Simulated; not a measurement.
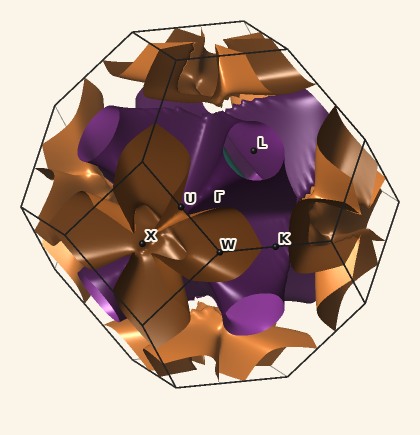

A computed Fermi surface in the first Brillouin zone. Each colour is one band. The brighter face of a sheet looks towards empty states.

### Which lattice has this zone with these labels?

Face-centred cubic.

### What do the sheets look like?

The teal sheet: one hole pocket centred at Γ (2.9 % of the zone).
The pink sheet: an open hole network that joins neighbouring zones in all directions (22 % of the zone).
The orange sheet: an open network that joins neighbouring zones in all directions.

The surface was computed for ScCu$_{3}$ in space group Fm-3m; other compounds with the same structure and electron count can look alike.

These are results of DFT LDA, scalar-relativistic, plane waves, PAW; levels and slopes on a dense k mesh at the converged density, not measurements. No spin polarisation. k mesh for the levels: 34×34×34. Cell and positions as given, without relaxation (residual pressure −7 GPa). The cell comes from a database of computed structures, not from a measurement.

Necks and pockets thinner than about two mesh steps aren't resolved, so separate pockets may in truth be joined.

Cost: the run behind this (4 atoms in its input) needed 1.8 min on one thread of Arm Neoverse V1, with a peak memory of 1.2 GiB. Command: `dft run input.yaml --threads 1 --pin off --max-ram 3072MiB --backend cpu --events-out ev --progress --plain --runs-dir out`. The host was shared, and the program was a development build.
